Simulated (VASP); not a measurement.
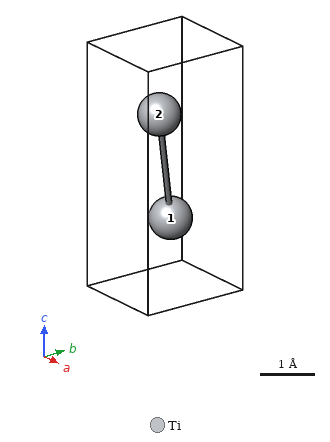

Fig. 1: The input geometry (ball-and-stick view of the cell of the calculation, seen slightly off an axis; atoms are numbered from 1 in the order of the input).

## Geometry relaxation of Ti (part 1 of 3)

- system: Ti (P6₃/mmc, 2 atoms in the cell)
- method: Kohn-Sham DFT of a periodic cell, PBE, VASP PAW PBE potentials, recommended, no spin polarisation (VASP 6.6.1)

The structure derives from an entry of the Crystallography Open Database.

INCAR:
```
PREC = Accurate
ENCUT = 250
EDIFF = 1E-7
ISMEAR = 0
SIGMA = 0.1
LREAL = False
LASPH = True
NELM = 100
ALGO = Fast
ISIF = 3
LWAVE = False
LCHARG = False
GGA = PE
IBRION = 2
NSW = 80
EDIFFG = -0.002
```

KPOINTS:
```
regular mesh
0
Gamma
  18 18 10
```

POSCAR:
```
Ti                                      
1.0
    2.9108792920      0.0000000000     -0.0000000000
   -1.4554396460      2.5208954131     -0.0000000000
   -0.0000000000     -0.0000000000      4.6228240336
  Ti            
     2
Direct
     0.3333333300000021    0.6666666699999979    0.2500000000000000
     0.6666666699999979    0.3333333300000021    0.7500000000000000
```

Run on 1 thread of Intel Xeon (Granite Rapids), 64 GiB of memory available, shared host.

Launch command:
```bash
cat potpaw_PBE.64/Ti_sv/POTCAR > POTCAR
mpirun -np 1 vasp_std > vasp.out
```

OSZICAR:
```
N       E                     dE             d eps       ncg     rms          rms(c)
DAV:   1     0.180045993869E+03    0.18005E+03   -0.94159E+03  7384   0.122E+03
DAV:   2     0.600994110480E+01   -0.17404E+03   -0.17279E+03  7440   0.383E+02
DAV:   3    -0.169769392473E+02   -0.22987E+02   -0.22802E+02 13880   0.110E+02
DAV:   4    -0.176490654412E+02   -0.67213E+00   -0.67210E+00  7248   0.194E+01
DAV:   5    -0.176706893570E+02   -0.21624E-01   -0.21624E-01 11440   0.253E+00    0.121E+01
RMM:   6    -0.155441498391E+02    0.21265E+01   -0.60255E+00  7806   0.263E+01    0.336E+00
RMM:   7    -0.155941977997E+02   -0.50048E-01   -0.26057E+00  8365   0.109E+01    0.218E+00
RMM:   8    -0.156078901292E+02   -0.13692E-01   -0.38752E-01  8233   0.661E+00    0.118E+00
RMM:   9    -0.156171513967E+02   -0.92613E-02   -0.16130E-01  9101   0.268E+00    0.163E-01
RMM:  10    -0.156193673237E+02   -0.22159E-02   -0.34265E-02 10198   0.111E+00    0.995E-02
RMM:  11    -0.156208464796E+02   -0.14792E-02   -0.17663E-02 10696   0.568E-01    0.998E-02
RMM:  12    -0.156209997149E+02   -0.15324E-03   -0.54732E-03  9146   0.551E-01    0.402E-02
RMM:  13    -0.156214160245E+02   -0.41631E-03   -0.44155E-03 10451   0.288E-01    0.134E-02
RMM:  14    -0.156216318852E+02   -0.21586E-03   -0.23855E-03 10647   0.214E-01    0.121E-02
RMM:  15    -0.156217569307E+02   -0.12505E-03   -0.13037E-03 11412   0.160E-01    0.826E-03
RMM:  16    -0.156218302745E+02   -0.73344E-04   -0.93010E-04 10526   0.125E-01    0.920E-03
RMM:  17    -0.156218773180E+02   -0.47044E-04   -0.57663E-04  9830   0.110E-01    0.119E-02
RMM:  18    -0.156219134175E+02   -0.36100E-04   -0.45468E-04  9885   0.870E-02    0.124E-02
RMM:  19    -0.156219265541E+02   -0.13137E-04   -0.32444E-04  9661   0.727E-02    0.164E-02
RMM:  20    -0.156219436716E+02   -0.17118E-04   -0.18583E-04  9966   0.662E-02    0.127E-02
RMM:  21    -0.156219674608E+02   -0.23789E-04   -0.18746E-04  9636   0.554E-02    0.118E-02
RMM:  22    -0.156219795310E+02   -0.12070E-04   -0.95745E-05  9771   0.474E-02    0.104E-02
RMM:  23    -0.156219967364E+02   -0.17205E-04   -0.97976E-05  9239   0.413E-02    0.103E-02
RMM:  24    -0.156220046939E+02   -0.79576E-05   -0.60537E-05  9414   0.356E-02    0.902E-03
RMM:  25    -0.156220135163E+02   -0.88223E-05   -0.47140E-05  9115   0.316E-02    0.807E-03
RMM:  26    -0.156220237987E+02   -0.10282E-04   -0.36682E-05  9167   0.281E-02    0.612E-03
RMM:  27    -0.156220253298E+02   -0.15312E-05   -0.25558E-05  8614   0.237E-02    0.494E-03
RMM:  28    -0.156220286623E+02   -0.33325E-05   -0.20417E-05  8163   0.205E-02    0.340E-03
RMM:  29    -0.156220282614E+02    0.40088E-06   -0.15433E-05  7924   0.178E-02    0.188E-03
RMM:  30    -0.156220268325E+02    0.14289E-05   -0.11137E-05  7686   0.153E-02    0.665E-04
RMM:  31    -0.156220267109E+02    0.12161E-06   -0.98132E-06  6895   0.132E-02    0.801E-04
RMM:  32    -0.156220258051E+02    0.90587E-06   -0.62083E-06  6738   0.116E-02    0.816E-04
RMM:  33    -0.156220265899E+02   -0.78481E-06   -0.59045E-06  7196   0.103E-02    0.785E-04
RMM:  34    -0.156220284341E+02   -0.18442E-05   -0.38084E-06  7215   0.939E-03    0.199E-04
RMM:  35    -0.156220288424E+02   -0.40829E-06   -0.34429E-06  6344   0.819E-03    0.144E-04
RMM:  36    -0.156220287458E+02    0.96590E-07   -0.24905E-06  6156   0.728E-03    0.202E-04
RMM:  37    -0.156220288527E+02   -0.10696E-06   -0.19587E-06  6673   0.664E-03    0.145E-04
RMM:  38    -0.156220296785E+02   -0.82579E-06   -0.16202E-06  6011   0.597E-03    0.285E-04
RMM:  39    -0.156220291881E+02    0.49040E-06   -0.12062E-06  5594   0.537E-03    0.210E-04
RMM:  40    -0.156220293142E+02   -0.12613E-06   -0.10144E-06  5245   0.488E-03    0.240E-04
RMM:  41    -0.156220292090E+02    0.10523E-06   -0.80673E-07  4963   0.447E-03    0.182E-04
RMM:  42    -0.156220291686E+02    0.40443E-07   -0.63535E-07  5017   0.415E-03
   1 F= -.15622029E+02 E0= -.15617475E+02  d E =-.156220E+02
       N       E                     dE             d eps       ncg     rms          rms(c)
DAV:   1    -0.157393519798E+02   -0.11732E+00   -0.29866E+00  9224   0.234E+01    0.284E+00
RMM:   2    -0.156122193747E+02    0.12713E+00   -0.43916E-01  7968   0.728E+00    0.886E-01
RMM:   3    -0.156155928553E+02   -0.33735E-02   -0.20926E-01  8492   0.337E+00    0.458E-01
RMM:   4    -0.156172694171E+02   -0.16766E-02   -0.32836E-02  8415   0.194E+00    0.117E-01
RMM:   5    -0.156191171471E+02   -0.18477E-02   -0.19389E-02  9296   0.903E-01    0.131E-01
RMM:   6    -0.156194249792E+02   -0.30783E-03   -0.52758E-03 10130   0.427E-01    0.106E-01
RMM:   7    -0.156199214081E+02   -0.49643E-03   -0.29772E-03 10711   0.228E-01    0.809E-02
RMM:   8    -0.156205786082E+02   -0.65720E-03   -0.30026E-03  8927   0.432E-01    0.799E-02
RMM:   9    -0.156203856133E+02    0.19299E-03   -0.14940E-03  8874   0.274E-01    0.252E-02
RMM:  10    -0.156204327837E+02   -0.47170E-04   -0.10752E-03 11219   0.115E-01    0.348E-02
RMM:  11    -0.156204103799E+02    0.22404E-04   -0.62392E-04 11169   0.886E-02    0.515E-02
RMM:  12    -0.156204932585E+02   -0.82879E-04   -0.42778E-04  9953   0.771E-02    0.318E-02
RMM:  13    -0.156205928218E+02   -0.99563E-04   -0.34828E-04 10214   0.653E-02    0.197E-02
RMM:  14    -0.156206226004E+02   -0.29779E-04   -0.21577E-04  9979   0.507E-02    0.154E-02
RMM:  15    -0.156206582506E+02   -0.35650E-04   -0.18635E-04  9593   0.423E-02    0.138E-02
RMM:  16    -0.156206951044E+02   -0.36854E-04   -0.12809E-04  9197   0.390E-02    0.111E-02
RMM:  17    -0.156207061561E+02   -0.11052E-04   -0.94584E-05  8988   0.334E-02    0.994E-03
RMM:  18    -0.156207024115E+02    0.37446E-05   -0.80374E-05  8797   0.266E-02    0.476E-03
RMM:  19    -0.156207006811E+02    0.17305E-05   -0.48136E-05  8015   0.214E-02    0.364E-03
RMM:  20    -0.156206925127E+02    0.81684E-05   -0.47551E-05  8089   0.195E-02    0.914E-04
RMM:  21    -0.156206933126E+02   -0.79984E-06   -0.31158E-05  7145   0.156E-02    0.841E-04
RMM:  22    -0.156206960228E+02   -0.27102E-05   -0.23580E-05  7343   0.140E-02    0.383E-04
RMM:  23    -0.156206954065E+02    0.61624E-06   -0.20394E-05  6187   0.117E-02    0.864E-04
RMM:  24    -0.156206960216E+02   -0.61506E-06   -0.13191E-05  6022   0.107E-02    0.649E-04
RMM:  25    -0.156206952754E+02    0.74619E-06   -0.12798E-05  6416   0.932E-03    0.119E-03
RMM:  26    -0.156206943277E+02    0.94768E-06   -0.89932E-06  5710   0.832E-03    0.148E-03
RMM:  27    -0.156206932961E+02    0.10316E-05   -0.73866E-06  5236   0.744E-03    0.189E-03
RMM:  28    -0.156206926421E+02    0.65398E-06   -0.65418E-06  5742   0.679E-03    0.218E-03
RMM:  29    -0.156206919458E+02    0.69627E-06   -0.43558E-06  5176   0.605E-03    0.236E-03
RMM:  30    -0.156206913224E+02    0.62345E-06   -0.44137E-06  4835   0.555E-03    0.262E-03
RMM:  31    -0.156206905854E+02    0.73702E-06   -0.30049E-06  4611   0.512E-03    0.283E-03
RMM:  32    -0.156206899374E+02    0.64794E-06   -0.27984E-06  4545   0.472E-03    0.305E-03
RMM:  33    -0.156206895344E+02    0.40305E-06   -0.23543E-06  4500   0.440E-03    0.320E-03
RMM:  34    -0.156206890504E+02    0.48402E-06   -0.17672E-06  4480   0.410E-03    0.332E-03
RMM:  35    -0.156206890438E+02    0.65443E-08   -0.17262E-06  4512   0.383E-03    0.333E-03
RMM:  36    -0.156206887306E+02    0.31319E-06   -0.12793E-06  4035   0.356E-03    0.342E-03
RMM:  37    -0.156206885620E+02    0.16859E-06   -0.11628E-06  3915   0.337E-03    0.347E-03
RMM:  38    -0.156206891409E+02   -0.57885E-06   -0.10596E-06  4513   0.326E-03    0.329E-03
RMM:  39    -0.156206896320E+02   -0.49108E-06   -0.76138E-07  4354   0.312E-03    0.313E-03
RMM:  40    -0.156206903102E+02   -0.67822E-06   -0.81200E-07  4346   0.299E-03    0.294E-03
RMM:  41    -0.156206905401E+02   -0.22993E-06   -0.53730E-07  4061   0.279E-03    0.287E-03
RMM:  42    -0.156206907952E+02   -0.25508E-06   -0.55761E-07  3540   0.261E-03    0.283E-03
RMM:  43    -0.156206925949E+02   -0.17997E-05   -0.46679E-07  3900   0.273E-03    0.231E-03
RMM:  44    -0.156206930508E+02   -0.45590E-06   -0.38305E-07  3977   0.254E-03    0.221E-03
RMM:  45    -0.156206937506E+02   -0.69979E-06   -0.37920E-07  3907   0.249E-03    0.201E-03
RMM:  46    -0.156206936505E+02    0.10012E-06   -0.29372E-07  3275   0.237E-03    0.205E-03
RMM:  47    -0.156206943079E+02   -0.65744E-06   -0.29349E-07  3672   0.239E-03    0.187E-03
RMM:  48    -0.156206941815E+02    0.12646E-06   -0.24068E-07  3170   0.229E-03    0.191E-03
RMM:  49    -0.156206939240E+02    0.25746E-06   -0.23829E-07  3272   0.225E-03    0.198E-03
RMM:  50    -0.156206938763E+02    0.47778E-07   -0.22129E-07  3153   0.218E-03
   2 F= -.15620694E+02 E0= -.15616221E+02  d E =0.133529E-02
       N       E                     dE             d eps       ncg     rms          rms(c)
DAV:   1    -0.156686090754E+02   -0.47915E-01   -0.11217E+00  9552   0.144E+01    0.177E+00
RMM:   2    -0.156180892556E+02    0.50520E-01   -0.16971E-01  7881   0.450E+00    0.551E-01
RMM:   3    -0.156200199428E+02   -0.19307E-02   -0.80858E-02  8554   0.210E+00    0.284E-01
RMM:   4    -0.156211469264E+02   -0.11270E-02   -0.14111E-02  8400   0.126E+00    0.924E-02
RMM:   5    -0.156223328944E+02   -0.11860E-02   -0.99290E-03  9100   0.690E-01    0.116E-01
RMM:   6    -0.156226880704E+02   -0.35518E-03   -0.26437E-03 10192   0.284E-01    0.105E-01
RMM:   7    -0.156230233434E+02   -0.33527E-03   -0.18053E-03 10772   0.181E-01    0.159E-01
RMM:   8    -0.156229340460E+02    0.89297E-04   -0.11858E-03  8774   0.222E-01    0.582E-02
RMM:   9    -0.156229321619E+02    0.18840E-05   -0.80996E-04  8958   0.154E-01    0.270E-02
RMM:  10    -0.156230224817E+02   -0.90320E-04   -0.69534E-04 10905   0.814E-02    0.344E-02
RMM:  11    -0.156230892579E+02   -0.66776E-04   -0.24291E-04  9947   0.588E-02    0.409E-02
RMM:  12    -0.156230793442E+02    0.99137E-05   -0.28792E-04  9356   0.515E-02    0.265E-02
RMM:  13    -0.156229962639E+02    0.83080E-04   -0.15591E-04  9897   0.523E-02    0.166E-02
RMM:  14    -0.156229872999E+02    0.89640E-05   -0.11366E-04  9618   0.365E-02    0.177E-02
RMM:  15    -0.156230240916E+02   -0.36792E-04   -0.96035E-05  8567   0.313E-02    0.891E-03
RMM:  16    -0.156230213841E+02    0.27074E-05   -0.54607E-05  8526   0.243E-02    0.737E-03
RMM:  17    -0.156230338484E+02   -0.12464E-04   -0.54217E-05  8117   0.190E-02    0.515E-03
RMM:  18    -0.156230416482E+02   -0.77998E-05   -0.32863E-05  7740   0.164E-02    0.402E-03
RMM:  19    -0.156230553865E+02   -0.13738E-04   -0.27767E-05  7312   0.145E-02    0.100E-03
RMM:  20    -0.156230626841E+02   -0.72976E-05   -0.21460E-05  6856   0.121E-02    0.742E-04
RMM:  21    -0.156230678899E+02   -0.52058E-05   -0.14352E-05  6472   0.105E-02    0.131E-03
RMM:  22    -0.156230706950E+02   -0.28050E-05   -0.13067E-05  5258   0.904E-03    0.173E-03
RMM:  23    -0.156230731855E+02   -0.24905E-05   -0.85450E-06  6008   0.810E-03    0.192E-03
RMM:  24    -0.156230751110E+02   -0.19255E-05   -0.73865E-06  5442   0.723E-03    0.226E-03
RMM:  25    -0.156230783164E+02   -0.32054E-05   -0.54927E-06  4960   0.644E-03    0.291E-03
RMM:  26    -0.156230799254E+02   -0.16091E-05   -0.41520E-06  4906   0.587E-03    0.319E-03
RMM:  27    -0.156230815795E+02   -0.16541E-05   -0.35924E-06  4561   0.531E-03    0.354E-03
RMM:  28    -0.156230829538E+02   -0.13744E-05   -0.24779E-06  4517   0.487E-03    0.378E-03
RMM:  29    -0.156230837638E+02   -0.80992E-06   -0.21954E-06  4492   0.451E-03    0.392E-03
RMM:  30    -0.156230849975E+02   -0.12337E-05   -0.16549E-06  4242   0.417E-03    0.419E-03
RMM:  31    -0.156230857426E+02   -0.74509E-06   -0.13154E-06  4054   0.385E-03    0.433E-03
RMM:  32    -0.156230872250E+02   -0.14824E-05   -0.11975E-06  4113   0.366E-03    0.472E-03
RMM:  33    -0.156230875848E+02   -0.35984E-06   -0.80934E-07  3753   0.339E-03    0.476E-03
RMM:  34    -0.156230874132E+02    0.17161E-06   -0.76100E-07  4527   0.326E-03    0.466E-03
RMM:  35    -0.156230875624E+02   -0.14923E-06   -0.57989E-07  4130   0.307E-03    0.465E-03
RMM:  36    -0.156230879000E+02   -0.33759E-06   -0.49711E-07  3442   0.287E-03    0.474E-03
RMM:  37    -0.156230881335E+02   -0.23351E-06   -0.41885E-07  3999   0.282E-03    0.478E-03
RMM:  38    -0.156230881488E+02   -0.15331E-07   -0.35684E-07  3991   0.271E-03
   3 F= -.15623088E+02 E0= -.15618569E+02  d E =-.105898E-02
       N       E                     dE             d eps       ncg     rms          rms(c)
DAV:   1    -0.156231051429E+02   -0.17009E-04   -0.56639E-04  9320   0.321E-01    0.365E-02
RMM:   2    -0.156230558598E+02    0.49283E-04   -0.82522E-05  7749   0.991E-02    0.984E-03
RMM:   3    -0.156230614146E+02   -0.55548E-05   -0.37712E-05  8564   0.449E-02    0.590E-03
RMM:   4    -0.156230668888E+02   -0.54741E-05   -0.62394E-06  8501   0.250E-02    0.122E-03
RMM:   5    -0.156230700435E+02   -0.31547E-05   -0.45715E-06  8087   0.138E-02    0.273E-03
RMM:   6    -0.156230749435E+02   -0.49001E-05   -0.16877E-06  6855   0.660E-03    0.325E-03
RMM:   7    -0.156230773498E+02   -0.24063E-05   -0.12008E-06  6440   0.693E-03    0.293E-03
RMM:   8    -0.156230814268E+02   -0.40770E-05   -0.97549E-07  5068   0.381E-03    0.419E-03
RMM:   9    -0.156230863646E+02   -0.49378E-05   -0.35414E-07  5457   0.382E-03    0.542E-03
RMM:  10    -0.156230889253E+02   -0.25606E-05   -0.46444E-07  5234   0.323E-03    0.634E-03
RMM:  11    -0.156230851659E+02    0.37594E-05   -0.22470E-07  5005   0.324E-03    0.488E-03
RMM:  12    -0.156230836963E+02    0.14695E-05   -0.18743E-07  5212   0.269E-03    0.428E-03
RMM:  13    -0.156230826967E+02    0.99961E-06   -0.11855E-07  3314   0.183E-03    0.395E-03
RMM:  14    -0.156230798610E+02    0.28357E-05   -0.59848E-08  3666   0.194E-03    0.303E-03
RMM:  15    -0.156230762166E+02    0.36445E-05   -0.15981E-07  5181   0.269E-03    0.198E-03
RMM:  16    -0.156230743241E+02    0.18925E-05   -0.43068E-08  4296   0.190E-03    0.137E-03
RMM:  17    -0.156230708991E+02    0.34250E-05   -0.41903E-08  4422   0.207E-03    0.274E-04
RMM:  18    -0.156230696506E+02    0.12485E-05   -0.55947E-08  3176   0.175E-03    0.486E-05
RMM:  19    -0.156230697849E+02   -0.13437E-06   -0.40786E-08  2803   0.154E-03    0.542E-05
RMM:  20    -0.156230697577E+02    0.27203E-07   -0.14647E-08  2465   0.148E-03
   4 F= -.15623070E+02 E0= -.15618549E+02  d E =-.104059E-02
       N       E                     dE             d eps       ncg     rms          rms(c)
DAV:   1    -0.156230808011E+02   -0.11016E-04   -0.53610E-04  8808   0.324E-01    0.223E-02
RMM:   2    -0.156230884217E+02   -0.76206E-05   -0.21426E-05  7992   0.521E-02    0.109E-02
RMM:   3    -0.156230750896E+02    0.13332E-04   -0.53210E-06  8907   0.217E-02    0.116E-03
RMM:   4    -0.156230721637E+02    0.29259E-05   -0.19075E-06  8446   0.897E-03    0.645E-04
RMM:   5    -0.156230723277E+02   -0.16409E-06   -0.70560E-07  7032   0.487E-03    0.339E-04
RMM:   6    -0.156230718951E+02    0.43266E-06   -0.35044E-07  6036   0.362E-03    0.212E-04
RMM:   7    -0.156230719687E+02   -0.73636E-07   -0.16348E-07  5057   0.262E-03
   5 F= -.15623072E+02 E0= -.15618552E+02  d E =-.221099E-05
       N       E                     dE             d eps       ncg     rms          rms(c)
DAV:   1    -0.156230751974E+02   -0.33023E-05   -0.18842E-04  8152   0.193E-01    0.130E-02
RMM:   2    -0.156230807712E+02   -0.55738E-05   -0.79817E-06  8037   0.316E-02    0.639E-03
RMM:   3    -0.156230739887E+02    0.67825E-05   -0.18627E-06  8595   0.130E-02    0.716E-04
RMM:   4    -0.156230723260E+02    0.16626E-05   -0.67573E-07  6951   0.546E-03    0.400E-04
RMM:   5    -0.156230724986E+02   -0.17255E-06   -0.22839E-07  5698   0.311E-03    0.126E-04
RMM:   6    -0.156230723032E+02    0.19538E-06   -0.10320E-07  4810   0.234E-03    0.717E-05
RMM:   7    -0.156230721505E+02    0.15275E-06   -0.72754E-08  4166   0.202E-03    0.468E-05
RMM:   8    -0.156230722745E+02   -0.12407E-06   -0.45339E-08  3439   0.182E-03    0.187E-05
RMM:   9    -0.156230721972E+02    0.77337E-07   -0.50766E-08  3134   0.173E-03
   6 F= -.15623072E+02 E0= -.15618552E+02  d E =-.243948E-05
       N       E                     dE             d eps       ncg     rms          rms(c)
DAV:   1    -0.156230962515E+02   -0.23977E-04   -0.55160E-04  9624   0.318E-01    0.394E-02
RMM:   2    -0.156230914193E+02    0.48322E-05   -0.79814E-05  7617   0.993E-02    0.129E-02
RMM:   3    -0.156230828314E+02    0.85879E-05   -0.42252E-05  8495   0.483E-02    0.654E-03
RMM:   4    -0.156230772475E+02    0.55839E-05   -0.73353E-06  8331   0.295E-02    0.196E-03
RMM:   5    -0.156230731384E+02    0.41090E-05   -0.54844E-06  8996   0.157E-02    0.274E-03
RMM:   6    -0.156230699460E+02    0.31924E-05   -0.14780E-06  6658   0.714E-03    0.222E-03
RMM:   7    -0.156230615620E+02    0.83840E-05   -0.10074E-06  5622   0.494E-03    0.432E-03
RMM:   8    -0.156230732974E+02   -0.11735E-04   -0.87157E-07  6158   0.654E-03    0.654E-04
RMM:   9    -0.156230729082E+02    0.38914E-06   -0.35211E-07  4833   0.298E-03    0.562E-04
RMM:  10    -0.156230723857E+02    0.52251E-06   -0.36517E-07  3581   0.236E-03    0.707E-04
RMM:  11    -0.156230715491E+02    0.83663E-06   -0.17249E-07  3055   0.203E-03    0.809E-04
RMM:  12    -0.156230715954E+02   -0.46255E-07   -0.17948E-07  2982   0.188E-03
   7 F= -.15623072E+02 E0= -.15618553E+02  d E =0.601843E-06
```

Cost: the PBE cell relaxation behind this (2 atoms in its input) took 2.7 min (wall time) on one MPI rank of Intel Xeon 6975P-C (Granite Rapids). The machine was shared with other jobs, which can slow a run.
